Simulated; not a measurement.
# Run report: Si$_{2}$H$_{6}$, single-point calculation

The run: single-point calculation of Si$_{2}$H$_{6}$. Method and program: RKS r2SCAN-D4/def2-TZVPPD.

The geometry comes from this level: PBE0-D4/def2-TZVP.

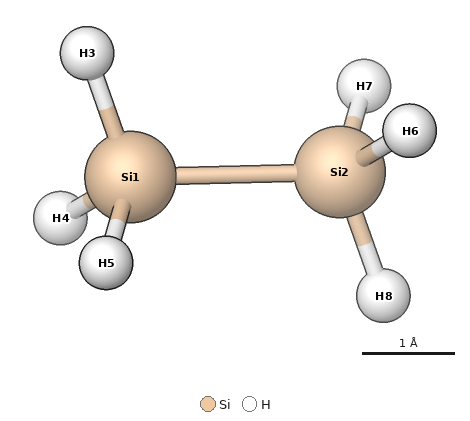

The structure as given in the input (ball-and-stick view, seen at a tilt; atoms are numbered from 1 in the order of the input).

### The input
```yaml
crystal:
  periodic: [false, false, false]
  atoms:
    - {symbol: Si, position_ang: [0.832926, 0.825332, 0.919941]}
    - {symbol: Si, position_ang: [-0.956382, -0.589386, 1.434689]}
    - {symbol: H, position_ang: [1.370477, 1.446238, 2.160319]}
    - {symbol: H, position_ang: [1.923868, 0.058851, 0.260150]}
    - {symbol: H, position_ang: [0.387978, 1.906950, 0.000643]}
    - {symbol: H, position_ang: [-2.045653, 0.178233, 2.095916]}
    - {symbol: H, position_ang: [-0.509948, -1.670121, 2.354310]}
    - {symbol: H, position_ang: [-1.496692, -1.211443, 0.196103]}
basis:
  gaussian: {orbitals: "def2-TZVPPD.json"}
hamiltonian: {xc: r2scan, dispersion: d4}
```

Hardware: 4 threads of Arm Neoverse V1, 23 GiB of memory available, shared host.

Launched with:
```bash
dft run in.yaml --threads 4 --pin off --events-out ev --progress --plain --max-ram 9574MiB
```

### The program's output
```
Functional definition: r2SCAN
  name "r2SCAN"
  cite "Furness, Kaplan, Ning, Perdew & Sun, J. Phys. Chem. Lett. 11, 8208 (2020) doi:10.1021/acs.jpclett.0c02405"
  cite "Furness, Kaplan, Ning, Perdew & Sun, J. Phys. Chem. Lett. 11, 9248 (2020) doi:10.1021/acs.jpclett.0c03077"
  parent r2scan
  parameter k0 = 0.174
  parameter k1 = 0.065
  parameter a1 = 4.9479
  exchange = r2scan_x(k0 = k0, k1 = k1, a1 = a1)
  correlation = r2scan_c
964 factors; their error is unknown
mean field evaluation 1: about -15850.7247 eV, gradient 1.5e1 eV
mean field evaluation 2: about -15851.3760 eV, gradient 7.6e0 eV
mean field evaluation 4: about -15851.5418 eV, gradient 4.7e-1 eV
mean field evaluation 8: about -15851.5094 eV, gradient 3.7e-3 eV
mean field -15851.50937708 eV, -582.5322250687 hartree, gradient 2.8e-5 eV, S^2 0.000000; 0 other end points of the search recorded, 0 dependent functions left out
reference -15851.50939116 eV, -582.5322255861 hartree; 17, 17 occupied and 181, 181 virtual orbitals, 964 factors
Total energy: -15851.53970897 eV, -582.5333397451 hartree
```

### Summary

```tsv
quantity	value
outcome	converged
total energy	−15851.5397 eV
mean-field energy	−15851.5094 eV
dispersion energy	−0.0303 eV
SCF solution under orbital rotations	stable
wall time	2.3 s (CPU time 7.9 s)
peak memory	0.58 GiB
```
